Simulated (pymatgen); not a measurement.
# CrB with part of its Cr replaced by W

CrB (space group I4₁/amd, No. 141), with a = 2.900 Å and c = 15.603 Å (computed by DFT). Kinematic patterns for neutrons of 1.1545 Å, with 40 % of the Cr atoms replaced at random by W. Each pattern is scaled to its strongest line.

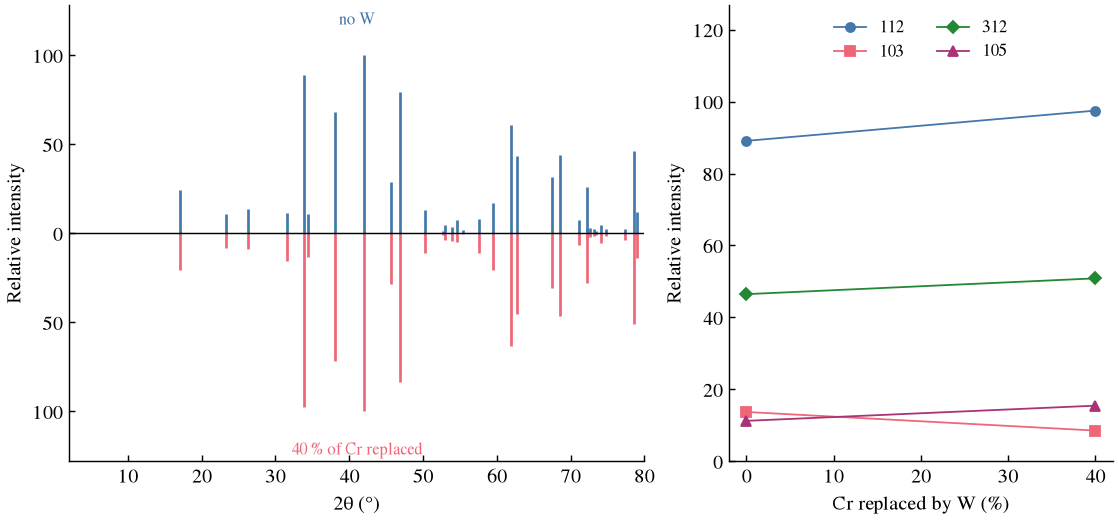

(112) at 33.84° changes most, from 89 % of the strongest line to 97 %. The cell was kept fixed, so the lines stay where they are; in a real solid solution the lattice constants would change too and shift them. The structure is taken as given: this run doesn't tell whether it is the form that the compound takes at room conditions.

Measured cost of the runs behind these results (pymatgen, neutron powder pattern, CrB): 2 runs, 1.1 s each, on 1 thread of Intel Xeon 6975P-C (Granite Rapids), shared host.
